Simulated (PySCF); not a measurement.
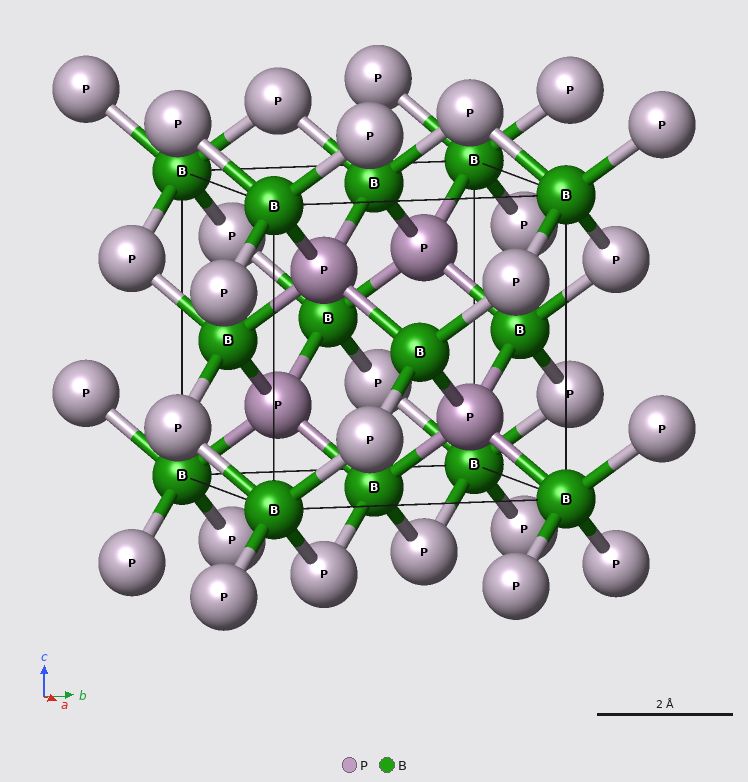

Fig. 1: The structure as given in the input (ball-and-stick view of the cell 4 times as large as that of the calculation, set on its symmetry axes, seen slightly off an axis; neighbours outside the cell are drawn fainter). An atom can appear more than once, as a periodic image. Near neighbours in the periodic cell (some may lie outside the picture): P has 4 B at 1.97 Å; B has 4 P at 1.97 Å.

## G0W0 calculation, with input and output: BP

BP (2 atoms in the cell), computed with Kohn-Sham DFT of a periodic cell in Gaussian orbitals, PBE, gth-dzvp/gth-pbe, G0W0, no spin polarisation (PySCF 2.14.0).

The structure derives from an entry of the Crystallography Open Database.

**Input**
```python
import json
import numpy as np
from pyscf.pbc import gto, scf, dft, df

cell = gto.Cell()
cell.basis = 'gth-dzvp'
cell.pseudo = 'gth-pbe'
cell.fromfile('BP.xyz')
cell.ke_cutoff = 86  # hartree
cell.exp_to_discard = 0.02
cell.precision = 1e-08
cell.max_memory = 5040  # MB
cell.verbose = 4
cell.build()

res = {}
kpts = cell.make_kpts([2, 2, 2])
mf = dft.KRKS(cell, kpts, xc='pbe')
mf = mf.density_fit()
mf.with_df._cderi_to_save = 'cderi.h5'
mf.with_df.build(j_only=False)
mf.grids = dft.gen_grid.UniformGrids(cell)
mf.conv_tol = 1e-08
mf.max_cycle = 60

mf.kernel()
res.update(converged=bool(mf.converged), e_tot=mf.e_tot, nelec=cell.nelectron, nao=cell.nao, mesh=list(map(int, cell.mesh)), a=cell.lattice_vectors().tolist(), coords=cell.atom_coords().tolist(),
           mo_energy=[np.real(x).tolist() for x in mf.mo_energy], mo_occ=[np.real(x).tolist() for x in mf.mo_occ])
import h5py
print('fit functions by k pair:', sorted({v['0'].shape[0] for v in h5py.File(mf.with_df._cderi)['j3c'].values()}))
res.update(kpts=cell.get_scaled_kpts(kpts).tolist())
res['parts'] = {k: float(np.real(v)) for k, v in mf.scf_summary.items() if np.isscalar(v)}
json.dump(res, open('results.json', 'w'))
if not mf.converged:
    raise SystemExit('SCF not converged')

print('levels (eV)')
for i, kp in enumerate(res['kpts'][:40]):
    print('k %7.4f %7.4f %7.4f  ' % tuple(kp), ' '.join('%.3f' % (x * 27.211386) for x in res['mo_energy'][i][:9]))

# Mulliken populations
dm, s = np.asarray(mf.make_rdm1()), np.asarray(mf.get_ovlp())
sites = cell.aoslice_by_atom()[:, 2:]
tot = np.einsum('kij,kji->i', dm, s).real / len(kpts)
res['mulliken'] = [cell.atom_charge(i) - tot[a0:a1].sum() for i, (a0, a1) in enumerate(sites)]
print('Mulliken charges', np.round(res['mulliken'], 5))

from pyscf.pbc.gw.krgw_ac import KRGWAC
gw = KRGWAC(mf)
gw.fc = True
orbs = list(range(1, 7))
gw.kernel(orbs=orbs)
res['orbs'] = orbs
res['qp'] = np.asarray(gw.mo_energy).real.tolist()
res['done'] = True
json.dump(res, open('results.json', 'w'))
```

**File BP.xyz**
```
2
Lattice="0.0000000000 2.2690000000 2.2690000000 2.2690000000 0.0000000000 2.2690000000 2.2690000000 2.2690000000 0.0000000000" Properties=species:S:1:pos:R:3 pbc="T T T"
P      3.4035000000      3.4035000000      3.4035000000
B      0.0000000000      0.0000000000      0.0000000000
```

Run on 4 threads of Arm Neoverse V1, 24 GiB of memory available, shared host.

Command:
```bash
OMP_NUM_THREADS=4 python -u run.py > log
```

**Log**
```
Discarded 0 diffused primitive functions, 0 contracted functions

******** <class 'pyscf.pbc.df.df.GDF'> ********
auxbasis = None
exp_to_discard = 0.02
len(kpts) = 8
ETB for P: l = 0, exps = 0.1606829354 * 2^n , n = 0..4
ETB for P: l = 1, exps = 0.1606829354 * 2^n , n = 0..4
ETB for P: l = 2, exps = 0.1606829354 * 2^n , n = 0..4
ETB for P: l = 3, exps = 0.34622170614853137 * 2^n , n = 0..2
ETB for P: l = 4, exps = 0.746 * 2^n , n = 0..0
ETB for B: l = 0, exps = 0.1652203968 * 2^n , n = 0..5
ETB for B: l = 1, exps = 0.1652203968 * 2^n , n = 0..5
ETB for B: l = 2, exps = 0.1652203968 * 2^n , n = 0..5
ETB for B: l = 3, exps = 0.3366618365731406 * 2^n , n = 0..2
ETB for B: l = 4, exps = 0.686 * 2^n , n = 0..0

WARN: Even tempered Gaussians are generated as DF auxbasis for  P B

Drop 0 primitive fitting functions
make aux basis, num shells = 41, num cGTOs = 159
auxcell.rcut 15.841284224153664

******** <class 'pyscf.pbc.df.rsdf_builder._RSGDFBuilder'> ********
mesh = [9 9 9] (729 PWs)
ke_cutoff = 8.589205672005054
omega = 0.35658453012710845
exclude_d_aux = True
exclude_dd_block = True
j2c_eig_always = False
has_long_range = True

******** <class 'pyscf.pbc.dft.krks.KRKS'> ********
method = KRKS
initial guess = minao
damping factor = 0
level_shift factor = 0
DIIS = <class 'pyscf.scf.diis.CDIIS'>
diis_start_cycle = 1
diis_space = 8
diis_damp = 0
SCF conv_tol = 1e-08
SCF conv_tol_grad = None
SCF max_cycles = 60
direct_scf = True
direct_scf_tol = 1e-13

******** PBC SCF flags ********
N kpts = 8
Exchange divergence treatment (exxdiv) = ewald
    madelung (= occupied orbital energy shift) = 0.26732090401414993
    Total energy shift due to Ewald probe charge = -1/2 * Nelec*madelung = -1.06928361606
DF object = <pyscf.pbc.df.df.GDF object>
XC functionals = pbe
small_rho_cutoff = 0
Uniform grid, mesh = [27 27 27]
Set gradient conv threshold to 0.0001

******** <class 'pyscf.pbc.df.rsdf_builder._RSNucBuilder'> ********
mesh = [11 11 11] (1331 PWs)
ke_cutoff = 13.420633862507898
omega = 0.4624449001892371
exclude_d_aux = False
exclude_dd_block = True
j2c_eig_always = False
has_long_range = True
nelec by numeric integration = 7.999999999999815
init E= -9.67271887083508
  HOMO = 0.306673945389  LUMO = 0.388543111304  gap/eV = 2.22777
nelec by numeric integration = 7.99999999999994
cycle= 1 E= -9.30531400496937  delta_E= 0.367  |g|= 0.872  |ddm|= 40.6
  HOMO = 0.367304299252  LUMO = 0.412130860615  gap/eV = 1.21979
nelec by numeric integration = 7.9999999999999645
cycle= 2 E= -9.28036871525002  delta_E= 0.0249  |g|= 1.08  |ddm|= 13.5
  HOMO = 0.360016060982  LUMO = 0.406520263858  gap/eV = 1.26544
nelec by numeric integration = 7.999999999999957
cycle= 3 E= -9.33843241699924  delta_E= -0.0581  |g|= 0.0719  |ddm|=  5.7
  HOMO = 0.356043552925  LUMO = 0.403988823753  gap/eV = 1.30466
nelec by numeric integration = 7.999999999999955
cycle= 4 E= -9.33867647292004  delta_E= -0.000244  |g|= 0.00448  |ddm|= 2.82
  HOMO = 0.356208922351  LUMO = 0.403929568875  gap/eV = 1.29854
nelec by numeric integration = 7.999999999999954
cycle= 5 E= -9.33867748396227  delta_E= -1.01e-06  |g|= 5.63e-05  |ddm|= 0.505
  HOMO = 0.356200144753  LUMO = 0.403921374992  gap/eV = 1.29856
nelec by numeric integration = 7.999999999999956
cycle= 6 E= -9.33867748411192  delta_E= -1.5e-10  |g|= 2.39e-06  |ddm|= 0.00987
  HOMO = 0.356200265455  LUMO = 0.403921358898  gap/eV = 1.29856
```

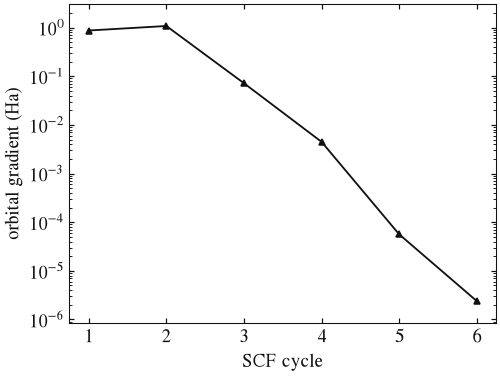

Fig. 2: Convergence of the self-consistent field: orbital gradient against the SCF cycle. The residual falls almost steadily, with no more than small rises.

```
nelec by numeric integration = 7.999999999999956
Extra cycle  E= -9.33867748411173  delta_E= 1.81e-13  |g|= 3.07e-06  |ddm|= 0.000292
converged SCF energy = -9.33867748411173
fit functions by k pair: [159]
levels (eV)
k  0.0000  0.0000  0.0000   -5.903 9.693 9.693 9.693 12.999 12.999 12.999 16.988 22.402
k  0.0000  0.0000  0.5000   -2.596 0.464 7.851 7.851 13.533 14.407 14.407 20.143 25.324
k -0.0000  0.5000  0.0000   -2.596 0.464 7.851 7.851 13.533 14.407 14.407 20.143 25.324
k  0.0000  0.5000  0.5000   -1.094 0.973 5.430 5.430 10.991 11.271 22.018 22.018 25.402
k  0.5000 -0.0000 -0.0000   -2.596 0.464 7.851 7.851 13.533 14.407 14.407 20.143 25.324
k  0.5000  0.0000  0.5000   -1.094 0.973 5.430 5.430 10.991 11.271 22.018 22.018 25.402
k  0.5000  0.5000  0.0000   -1.094 0.973 5.430 5.430 10.991 11.271 22.018 22.018 25.402
k  0.5000  0.5000  0.5000   -2.596 0.464 7.851 7.851 13.533 14.407 14.407 20.143 25.324
Mulliken charges [-1.30841  1.30841]

******** <class 'pyscf.pbc.gw.krgw_ac.KRGWAC'> ********
method = KRGWAC
GW nocc = 4, nvir = 22, nkpts = 8
orbital list = [1, 2, 3, 4, 5, 6]
off-diagonal self-energy = False
GW density matrix = False
density-fitting for exchange = False
outcore for self-energy= False
finite size corrections = True
grids for finite size corrections = False
broadening parameter = 5.000e-03
number of grids = 100
analytic continuation method = pade
imaginary frequency cutoff = 5.0
Pade points = 18
Pade step ratio = 0.667
use perturbative linearized QP eqn = False
QPE max iter = 100
QPE tolerance = 1.0e-06

WARN: GW QP energies may not be sorted from min to max
```

**Results in brief**

```tsv
quantity	value
outcome	converged
space group (tolerance 0.01 Å)	F-43m (216)
electrons treated	8
free energy	−254.1184 eV
total energy	−254.1184 eV
quasiparticle gap	1.95 eV
Fermi energy	9.693 eV
gap on the k-point mesh	1.30 eV
wall time	50 s (CPU time 2.1 min)
peak memory	0.43 GiB
```

Notes on the run: Even tempered Gaussians are generated as DF auxbasis for  P B; GW QP energies may not be sorted from min to max. Points of doubt noted for this run: coarse mesh; small mesh and basis. So coarse a mesh can miss the band edges, so the true gap of this method can be much smaller, or zero. The k-point mesh is coarse for a cell of this size, so the results may not be converged.
